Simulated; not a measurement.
# TiClO: magnetic states

The task, for TiClO: find which magnetic order is lowest.

Method: DFT PBE, scalar-relativistic, plane waves, PAW for the base; runs at other levels say so in their headings and inputs.

1 further run of the same task is left out (it didn't finish).

**1. The structure to begin with**

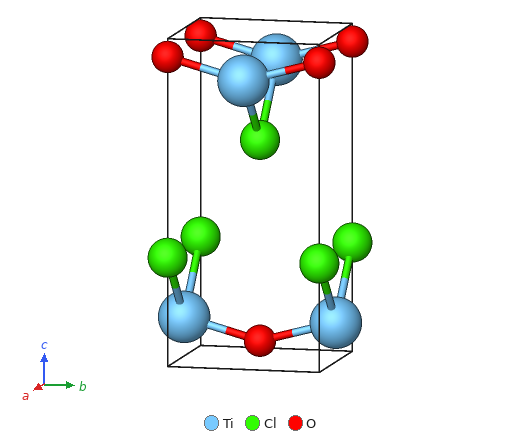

The starting structure, seen slightly off an axis (titanium blue, chlorine green, oxygen red). Atoms on the faces are drawn again on the opposite ones.

As a file:

```cif
data_structure
_symmetry_space_group_name_H-M 'Pmmn:1'
_symmetry_Int_Tables_number 59
_cell_length_a 3.3610
_cell_length_b 3.7860
_cell_length_c 8.0450
_cell_angle_alpha 90.000
_cell_angle_beta 90.000
_cell_angle_gamma 90.000
_cell_volume 102.37
loop_
_atom_site_label
_atom_site_type_symbol
_atom_site_symmetry_multiplicity
_atom_site_Wyckoff_symbol
_atom_site_fract_x
_atom_site_fract_y
_atom_site_fract_z
_atom_site_occupancy
Ti1 Ti 2 b 0.00000 0.50000 0.88068 1
Cl1 Cl 2 a 0.50000 0.50000 0.66804 1
O1 O 2 a 0.00000 0.00000 0.94460 1
```

Source of the structure: the Crystallography Open Database. It is taken as it stands there.

**2. The base input**

Input file input.yaml:

```yaml
crystal:
  lattice:
    - [3.361, 0.0, 0.0]
    - [0.0, 3.786, 0.0]
    - [0.0, 0.0, 8.045]
  atoms:
    - { symbol: Ti, position: [0.0, 0.5, 0.88068], spin: 0.71 }
    - { symbol: Ti, position: [0.5, 0.0, 0.11932], spin: 0.71 }
    - { symbol: Cl, position: [0.5, 0.5, 0.66804] }
    - { symbol: Cl, position: [0.0, 0.0, 0.33196] }
    - { symbol: O, position: [0.0, 0.0, 0.9446] }
    - { symbol: O, position: [0.5, 0.5, 0.0554] }
basis:
  ecutwfc: 420
kpoints:
  mp_grid: { grid: [10, 10, 6] }
hamiltonian:
  xc: pbe
scf:
  occupations: { method: gaussian, width: 0.1 }
output:
  forces: true
  stress: true
  eigenvalues: true
  populations: true
  write_density: true
  write_potential: true
  elf: true
  volumetric_format: npy
magnetization:
  spin_polarized: true
```

Its results, from an earlier run: -1383.6582 eV/atom at zero smearing, pressure 1.54 GPa, largest force 0.426 eV/Å, no gap on the mesh, site moments Ti +0.65 (×2) μB, in 13 SCF cycles and 2 min.

**3. Relaxation, start: no spin polarisation**

Input file input.yaml:

```yaml
crystal:
  lattice:
    - [3.361, 0.0, 0.0]
    - [0.0, 3.786, 0.0]
    - [0.0, 0.0, 8.045]
  atoms:
    - { symbol: Ti, position: [0.0, 0.5, 0.88068] }
    - { symbol: Ti, position: [0.5, 0.0, 0.11932] }
    - { symbol: Cl, position: [0.5, 0.5, 0.66804] }
    - { symbol: Cl, position: [0.0, 0.0, 0.33196] }
    - { symbol: O, position: [0.0, 0.0, 0.9446] }
    - { symbol: O, position: [0.5, 0.5, 0.0554] }
basis:
  ecutwfc: 420
kpoints:
  mp_grid: { grid: [10, 10, 6] }
hamiltonian:
  xc: pbe
scf:
  occupations: { method: gaussian, width: 0.1 }
  lower_state_search: "off"
output:
  forces: true
  stress: true
  eigenvalues: true
relax:
  adjacent_minimum: "off"
  f_tol: 0.01
  max_steps: 60
  cell: { stress_tol: 0.05 }
```

Run with:

```
$ dft run input.yaml --threads 1 --pin off --max-ram 2560MiB --backend cpu --events-out ev --progress --plain --runs-dir out
```

Log:

```text
Warning: RAYON_NUM_THREADS=1 ignored (pool sized by the plan → 1); use --threads N
Engine: dft, x86_64-unknown-linux-gnu
Pseudopotentials: kind: paw
Pseudopotential: Ti, paw, valence charge 12, recommended cutoff 420 eV (normal), Ti.paw
Pseudopotential: Cl, paw, valence charge 7, recommended cutoff 420 eV (normal), Cl.paw
Pseudopotential: O, paw, valence charge 6, recommended cutoff 420 eV (normal), O.paw
Functional definition: PBE
  parameter kappa = 0.804
  parameter beta = 0.06672455060314922
  exchange = pbe_x(kappa = kappa, mu = beta*pi^2/3)
  correlation = pbe_c(beta = beta)
Crystal: 6 atoms, lattice volume = 102.371 Å³
Basis set: ecut = 420 eV, 2021 PW (Γ), exchange–correlation on 48×54×108 points (8 copies of the dense FFT grid, shifted against one another)
Bands: 31, of which v1, the nominal top of the filled ones, is band 25 counted from 1 (24 counted from 0)
Symmetry: 8 space group operations
Space group: Pmmn (ITA 59), of the structure as read, at distance tolerance 4.7e-5 Å
k-points: 144 of 600
Non-local potential: Ti, projectors of the file, l = 0: 3, l = 1: 2, l = 2: 3, l = 3: 1
Non-local potential: Cl, projectors of the file, l = 0: 2, l = 1: 2, l = 2: 2
Non-local potential: O, projectors of the file, l = 0: 2, l = 1: 2, l = 2: 1
PAW form: soft (Blöchl's): semilocal exchange-correlation on the pseudo side does not see the compensation charge
PAW one-centre angular grid: Ti, 590 points (default); XC on 64 Gauss nodes
PAW one-centre angular grid: Cl, 110 points (default); XC on 64 Gauss nodes
PAW one-centre angular grid: O, 110 points (default); XC on 64 Gauss nodes
Initial density: superposition of atomic densities (neutral atoms: chi_scale 0, normalization atom), corrected by the library's trained network
Initial wavefunctions: pseudopotential atomic-orbital guess
Functional: x = pbe(κ = 0.804, μ = 0.2195149727645171), c = pbe(β = 0.06672455060314922)
SCF iter   1: F=—  HF=-8301.804596 eV  |F-HF|=—  |Δ(HF+E_count)|=         —  Δρ=5.41e-3  dr2=1.10e-2  ethr=1.77e-3  ⟨swp⟩=5.7  Hψ=19153  notcnv=0
preconditioner: auto → LDOS  [metal: Δε(μ)=0.009 eV  Ē_g=9.124 eV  σ=0.100 eV  W_gap=0.05  n_scr=22 (ndim 8)  ℏωp=21.4 eV  f_vac=0.107  D(μ)=5.39/eV (n_scr^D=54)  β→1.0]
SCF iter   2: F=—  HF=-8301.805501 eV  |F-HF|=—  |Δ(HF+E_count)|=   9.05e-4  Δρ=2.15e-3  dr2=2.23e-3  ethr=2.20e-5  ⟨swp⟩=2.0  Hψ=9478  notcnv=0  defer=3
SCF iter   3: F=—  HF=-8301.804619 eV  |F-HF|=—  |Δ(HF+E_count)|=   8.82e-4  Δρ=4.37e-4  dr2=1.54e-4  ethr=4.46e-6  ⟨swp⟩=2.0  Hψ=8027  notcnv=0  defer=3
SCF iter   4: F=—  HF=-8301.804614 eV  |F-HF|=—  |Δ(HF+E_count)|=   4.76e-6  Δρ=1.31e-4  dr2=1.71e-5  ethr=3.07e-7  ⟨swp⟩=2.0  Hψ=6511  notcnv=0  defer=3
SCF iter   5: F=—  HF=-8301.804476 eV  |F-HF|=—  |Δ(HF+E_count)|=   1.38e-4  Δρ=4.83e-5  dr2=3.38e-6  ethr=3.42e-8  ⟨swp⟩=2.4  Hψ=7440  notcnv=0  defer=3
SCF iter   6: F=—  HF=-8301.804477 eV  |F-HF|=—  |Δ(HF+E_count)|=   2.57e-7  Δρ=2.15e-5  dr2=4.55e-7  ethr=6.76e-9  ⟨swp⟩=2.1  Hψ=6268  notcnv=0  defer=3
SCF iter   7: F=-8301.804477 eV  HF=-8301.804477 eV  |F-HF|=9.13e-10  |Δ(HF+E_count)|=   6.45e-8  Δρ=4.42e-6  dr2=1.89e-8  ethr=2.00e-10  ⟨swp⟩=7.2  Hψ=18079  notcnv=0
SCF 1 converged in 7 iterations: F = -8301.804477 eV  dr2 = 1.89e-8
relax step   1: F+E_penalty+E_count = -8301.80447652 eV  Δ(F+E_penalty+E_count) = +0.000e0 eV  max|allowed force component| = 3.528e-1 eV/Å  Δτ_max = 0.0000 Å  P = +0.013 GPa  Ω = 102.371 Å³  (7 SCF iters, dr2 threshold 1.00e-7 eV, accepted)
[... from here on, the SCF cycles and remarks between the steps are left out ...]
relax step   2: F+E_penalty+E_count = -8301.92449163 eV  Δ(F+E_penalty+E_count) = -1.200e-1 eV  max|allowed force component| = 1.998e-1 eV/Å  Δτ_max = 0.0704 Å  P = -0.097 GPa  Ω = 104.363 Å³  energy of the carried Pulay correction = -2.941e-3 eV  (6 SCF iters, dr2 threshold 6.00e-7 eV, accepted)
relax step   3: F+E_penalty+E_count = -8301.97716922 eV  Δ(F+E_penalty+E_count) = -5.268e-2 eV  max|allowed force component| = 4.216e-1 eV/Å  Δτ_max = 0.1042 Å  P = +0.129 GPa  Ω = 107.109 Å³  energy of the carried Pulay correction = -6.905e-3 eV  (7 SCF iters, dr2 threshold 6.00e-7 eV, accepted)
relax step   4: F+E_penalty+E_count = -8302.04627481 eV  Δ(F+E_penalty+E_count) = -6.911e-2 eV  max|allowed force component| = 3.096e-1 eV/Å  Δτ_max = 0.1959 Å  P = +0.694 GPa  Ω = 111.908 Å³  energy of the carried Pulay correction = -1.359e-2 eV  (6 SCF iters, dr2 threshold 6.00e-7 eV, accepted)
relax step   5: F+E_penalty+E_count = -8302.11623418 eV  Δ(F+E_penalty+E_count) = -6.996e-2 eV  max|allowed force component| = 4.418e-1 eV/Å  Δτ_max = 0.0420 Å  P = +0.844 GPa  Ω = 111.139 Å³  energy of the carried Pulay correction = -1.254e-2 eV  (6 SCF iters, dr2 threshold 6.00e-7 eV, accepted)
relax step   6: F+E_penalty+E_count = -8302.15939975 eV  Δ(F+E_penalty+E_count) = -4.317e-2 eV  max|allowed force component| = 1.537e-1 eV/Å  Δτ_max = 0.0503 Å  P = -0.240 GPa  Ω = 109.301 Å³  energy of the carried Pulay correction = -9.995e-3 eV  (6 SCF iters, dr2 threshold 6.00e-7 eV, accepted)
relax step   7: F+E_penalty+E_count = -8302.17001063 eV  Δ(F+E_penalty+E_count) = -1.061e-2 eV  max|allowed force component| = 3.949e-2 eV/Å  Δτ_max = 0.0786 Å  P = -0.068 GPa  Ω = 106.313 Å³  energy of the carried Pulay correction = -5.767e-3 eV  (6 SCF iters, dr2 threshold 6.00e-7 eV, accepted)
relax step   8: F+E_penalty+E_count = -8302.17036583 eV  Δ(F+E_penalty+E_count) = -3.552e-4 eV  max|allowed force component| = 1.718e-2 eV/Å  Δτ_max = 0.0239 Å  P = +0.108 GPa  Ω = 107.079 Å³  energy of the carried Pulay correction = -6.862e-3 eV  (5 SCF iters, dr2 threshold 2.88e-7 eV, accepted)
relax step   9: F+E_penalty+E_count = -8302.16991110 eV  Δ(F+E_penalty+E_count) = +4.547e-4 eV  max|allowed force component| = 6.994e-3 eV/Å  Δτ_max = 0.0088 Å  P = -0.002 GPa  Ω = 107.520 Å³  energy of the carried Pulay correction = -7.490e-3 eV  (5 SCF iters, dr2 threshold 7.88e-8 eV, accepted)
relax step  10: F+E_penalty+E_count = -8302.18535857 eV  Δ(F+E_penalty+E_count) = -1.545e-2 eV  max|allowed force component| = 6.693e-3 eV/Å  Δτ_max = 0.0000 Å  P = +0.225 GPa  Ω = 107.520 Å³  stress off target by 4.20e-1 GPa  SCF on the basis re-selected at this cell (its energy is not comparable with the rows above)  (7 SCF iters)
relax step  11: F+E_penalty+E_count = -8302.18465155 eV  Δ(F+E_penalty+E_count) = +7.070e-4 eV  max|allowed force component| = 3.416e-2 eV/Å  Δτ_max = 0.0256 Å  P = -0.073 GPa  Ω = 109.003 Å³  energy of the carried Pulay correction = -2.127e-3 eV  (5 SCF iters, dr2 threshold 4.40e-7 eV, accepted)
relax step  12: F+E_penalty+E_count = -8302.18422895 eV  Δ(F+E_penalty+E_count) = +4.226e-4 eV  max|allowed force component| = 9.102e-3 eV/Å  Δτ_max = 0.0150 Å  P = +0.003 GPa  Ω = 109.514 Å³  energy of the carried Pulay correction = -2.865e-3 eV  (5 SCF iters, dr2 threshold 7.29e-8 eV, accepted)
relax step  13: F+E_penalty+E_count = -8302.18394469 eV  Δ(F+E_penalty+E_count) = +2.843e-4 eV  max|allowed force component| = 1.787e-3 eV/Å  Δτ_max = 0.0049 Å  P = +0.006 GPa  Ω = 109.727 Å³  energy of the carried Pulay correction = -3.172e-3 eV  (7 SCF iters, accepted)
relax step  14: F+E_penalty+E_count = -8302.18780787 eV  Δ(F+E_penalty+E_count) = -3.863e-3 eV  max|allowed force component| = 1.779e-3 eV/Å  Δτ_max = 0.0000 Å  P = +0.065 GPa  Ω = 109.727 Å³  stress off target by 1.16e-1 GPa  SCF on the basis re-selected at this cell (its energy is not comparable with the rows above)  (6 SCF iters)
relax step  15: F+E_penalty+E_count = -8302.18676717 eV  Δ(F+E_penalty+E_count) = +1.041e-3 eV  max|allowed force component| = 2.411e-3 eV/Å  Δτ_max = 0.0219 Å  P = +0.033 GPa  Ω = 110.745 Å³  energy of the carried Pulay correction = -1.491e-3 eV  (6 SCF iters, dr2 threshold 3.39e-8 eV, accepted)
relax step  16: F+E_penalty+E_count = -8302.18606910 eV  Δ(F+E_penalty+E_count) = +6.981e-4 eV  max|allowed force component| = 2.131e-2 eV/Å  Δτ_max = 0.0050 Å  P = -0.120 GPa  Ω = 111.184 Å³  energy of the carried Pulay correction = -2.152e-3 eV  (6 SCF iters, dr2 threshold 7.28e-9 eV, rejected (line search))
relax step  17: F+E_penalty+E_count = -8302.18648894 eV  Δ(F+E_penalty+E_count) = +2.782e-4 eV  max|allowed force component| = 3.772e-3 eV/Å  Δτ_max = 0.0038 Å  P = +0.021 GPa  Ω = 110.953 Å³  energy of the carried Pulay correction = -1.805e-3 eV  (8 SCF iters, accepted)
relax step  18: F+E_penalty+E_count = -8302.18610646 eV  Δ(F+E_penalty+E_count) = +3.825e-4 eV  max|allowed force component| = 6.147e-4 eV/Å  Δτ_max = 0.0054 Å  P = +0.001 GPa  Ω = 111.216 Å³  energy of the carried Pulay correction = -2.204e-3 eV  (7 SCF iters, accepted)
relax step  19: F+E_penalty+E_count = -8302.18852864 eV  Δ(F+E_penalty+E_count) = -2.422e-3 eV  max|allowed force component| = 5.855e-4 eV/Å  Δτ_max = 0.0000 Å  P = +0.018 GPa  Ω = 111.216 Å³  stress off target by 4.91e-2 GPa  SCF on the basis re-selected at this cell (its energy is not comparable with the rows above)  (6 SCF iters)
basis re-selected at this cell: Δ(F+E_penalty+E_count) = -2.422e-3 eV, ΔP = +0.017 GPa vs the last step (what re-selecting the basis moved, of the pressure what is left beyond the Pulay correction that the steps carried, after the strain that the cell walked since its last selection, with what the two solves' SCF thresholds leave and, on support functions, any second-order correction that the steps lacked; it is no measure of the basis error at this ecutwfc). This SCF's stress stands 4.91e-2 GPa from its target on what of the cell is left free (relax.cell.stress_tol is 5.00e-2 GPa) and its largest allowed force component is 5.86e-4 eV/Å (relax.f_tol is 1.00e-2 eV/Å): within both
SCF converged after 6 iterations
Free energy (F): -8302.188529 eV
Harris-Foulkes:  -8302.188529 eV  (|F-HF|=2.55e-11)
Internal energy: -8302.175615 eV  (E = F + TS)
E sigma→0 (E₀):  -8302.182072 eV
Entropy (-TS):   -0.012913 eV (-2.152 meV/atom)
Fermi energy:    6.499314 eV
--- Per-component energies (eV) ---
  E_band       = -588.785828
  E_kinetic    = 1218.137176
  E_local      = -6947.842246  (includes V_loc(G=0)·N_el)
  E_nonlocal   = 165.884867
  E_hartree    = 3028.299053
  E_xc         = -558.066366
  E_vxc        = -678.086046  (∫ρ·V_xc dr)
  E_paw        = -3727.935618  (= ΣΔE_a)
  E_vpaw       = -403.482845  (= ΣTr[D̂ρ^β])
  E_aug_tail   = 0.005239  (compensation charges beyond the density's cutoff)
  E_ewald      = -1480.657721
  E_smearing   = -0.012913  (= −TS)
  E_closure    = 0.000000  (closes the sum)
  Σ components = -8302.188529   (vs F -8302.188529, Δ=0.00e0)
--- Forces (eV/Å), atoms counted from 1 ---
  atom   1  Ti    -0.00000000    -0.00000000     0.00058554
  atom   2  Ti     0.00000000     0.00000000    -0.00058554
  atom   3  Cl     0.00000000     0.00000000    -0.00016388
  atom   4  Cl    -0.00000000     0.00000000     0.00016388
  atom   5  O      0.00000000     0.00000000     0.00013523
  atom   6  O     -0.00000000     0.00000000    -0.00013523
  max |Σ_I F_I| component: 2.71e-20 eV/Å
--- Stress (GPa, compression-positive) ---
        0.004343      -0.000000       0.000000
       -0.000000      -0.000560      -0.000000
        0.000000      -0.000000       0.049113
  P = ⅓ Tr σ = 0.0176 GPa (0.176 kbar)
--- Band table (eV; the first three rows and the last of 144) ---
  k-point 0: bands = ["-51.7802", "-51.6975", "-28.1309", "-28.1222", "-28.0638", "-28.0139", "-27.8963", "-27.8268", "-13.9625", "-13.4451", "-9.5671", "-9.5427", "-0.0554", "0.1726", "0.4745", "0.4957", "1.0842", "1.8916", "1.9264", "2.9046", "3.0052", "3.1390", "3.1554", "3.5943", "5.8503", "6.1688", "7.0636", "7.1099", "7.4495", "7.8471", "8.4116"]
[... 3 lines left out ...]
--- Relaxed structure (16 steps of the walk, 15 accepted, 3 SCFs on fresh bases) ---
  F+E_penalty+E_count = -8302.18852864 eV   max|allowed force component| = 5.855e-4 eV/Å   (the final SCF, on the basis selected at the relaxed cell)
  cell:  # Å, volume = 111.2157 Å³
    - [3.262907273865598, 3.459319035126017e-34, 9.340120271653303e-34]
    - [3.896751522459714e-34, 4.0144445219770715, 1.3248955176363028e-33]
    - [2.5669562143639947e-33, 2.815315488479677e-33, 8.490549509178116]
  atoms:
    - { symbol: Ti, position: [1.1163043644708577e-33, 0.5, 0.9176538947028867] }
    - { symbol: Ti, position: [0.5, 0.0, 0.08234610529711342] }
    - { symbol: Cl, position: [0.5, 0.5, 0.7064614138030282] }
    - { symbol: Cl, position: [-5.5808563117965735e-34, 0.0, 0.2935385861969718] }
    - { symbol: O, position: [-8.321949083780821e-34, -8.552847072295026e-50, 0.9300177744239331] }
    - { symbol: O, position: [0.5, 0.5, 0.0699822255760671] }
```

It took 10 min on 1 thread of AMD EPYC 7R43 (Zen 3), shared host; peak memory 0.68 GiB.

The steps of the relaxation:

| step | energy from step 1 (eV/cell) | largest force component (eV/Å) | pressure (GPa) | volume (Å³) |
| --- | --- | --- | --- | --- |
| 1 | 0.0000 | 0.3528 | 0.01 | 102.37 |
| 2 | -0.1200 | 0.1998 | -0.10 | 104.36 |
| 3 | -0.1727 | 0.4216 | 0.13 | 107.11 |
| 4 | -0.2418 | 0.3096 | 0.69 | 111.91 |
| 5 | -0.3118 | 0.4418 | 0.84 | 111.14 |
| 6 | -0.3549 | 0.1537 | -0.24 | 109.30 |
| 7 | -0.3655 | 0.0395 | -0.07 | 106.31 |
| 8 | -0.3659 | 0.0172 | 0.11 | 107.08 |
| 9 | -0.3654 | 0.0070 | 0.00 | 107.52 |
| 10 | -0.3809 | 0.0067 | 0.22 | 107.52 |
| 11 | -0.3802 | 0.0342 | -0.07 | 109.00 |
| 12 | -0.3798 | 0.0091 | 0.00 | 109.51 |
| 13 | -0.3795 | 0.0018 | 0.01 | 109.73 |
| 14 | -0.3833 | 0.0018 | 0.06 | 109.73 |
| 15 | -0.3823 | 0.0024 | 0.03 | 110.75 |
| 16 | -0.3816 | 0.0213 | -0.12 | 111.18 |
| 17 | -0.3820 | 0.0038 | 0.02 | 110.95 |
| 18 | -0.3816 | 0.0006 | 0.00 | 111.22 |
| 19 | -0.3841 | 0.0006 | 0.02 | 111.22 |

Step 1 is the start. Steps 10, 14, 19 each repeat the geometry before them on a plane-wave basis chosen anew, so the energy can jump there without any move. Step 16 was tried and not accepted.

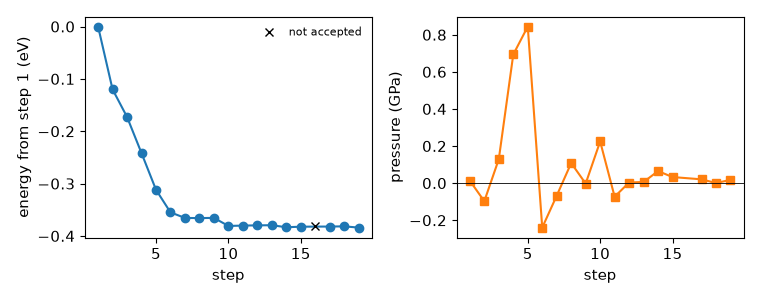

Energy and pressure along the relaxation.

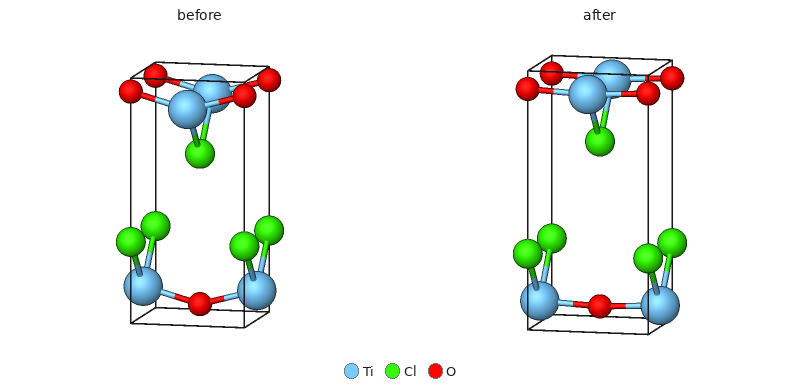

The structure before (left) and after (right) the relaxation, drawn at the same scale.

|  | before | after | change |
| --- | --- | --- | --- |
| a (Å) | 3.361 | 3.263 | -2.9 % |
| b (Å) | 3.786 | 4.014 | +6.0 % |
| c (Å) | 8.045 | 8.491 | +5.5 % |
| volume (Å³/atom) | 17.06 | 18.54 | +8.6 % |
| shortest distance (Å) | 1.962 | 2.010 | +2.5 % |
| space group (0.01 Å) | Pmmn | Pmmn | same |

The end holds layers, chains or molecules that no bond joins, and this functional has no dispersion term, so the space between them comes out too large.

Forces and stress were held to the start's 8 operations: a distortion of lower symmetry was not tested.

Read-out: -1383.6970 eV/atom at zero smearing, volume 18.54 Å³/atom and no gap on the mesh.

These runs hit the time limit and are left out: ferromagnetic.

(Continued in part 2 of 2.)
